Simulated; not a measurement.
# Magnetic order in a calculation of EuPdAs

EuPdAs, hexagonal, space group P6₃/mmc (No. 194). Collinear spins, PBEsol+U. Red arrows stand for moments up, blue ones for moments down; the arrows' direction in space is only a way to draw them. Other atoms are drawn small. Thin lines mark a cell that repeats in the calculation.

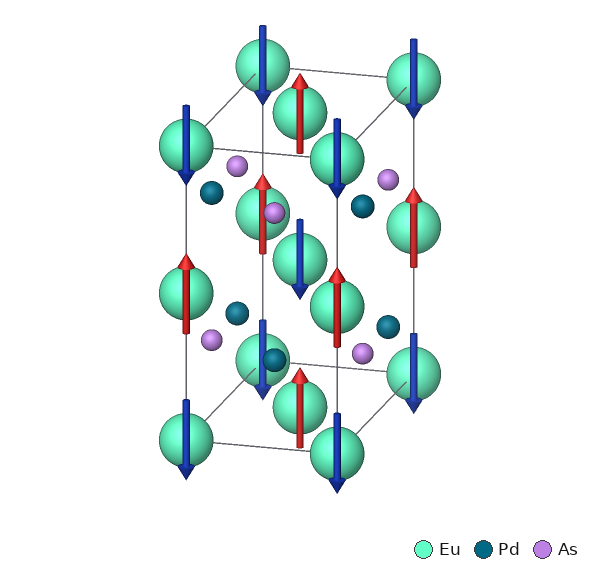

The Eu atoms carry 6.93 μB each, as the program attributes them to the atoms. Counted once each, as many moments point up as down, so the order is antiferromagnetic; the picture shows some atoms more than once. Seen from any one Eu atom, both Eu at 4.21 Å are antiparallel; of the 6 Eu at 4.29 Å, 2 are parallel and 4 antiparallel; of the 12 Eu at 6.01 Å, 8 are parallel and 4 antiparallel. Whether this order is the lowest in energy takes runs of other orders to tell.

Run time: 75 s on 4 threads of Arm Neoverse V1, shared host (SCF, PBEsol+U, spin-polarised, EuAsPd, 12 atoms, k-mesh 10×5×6, cutoff 420 eV).
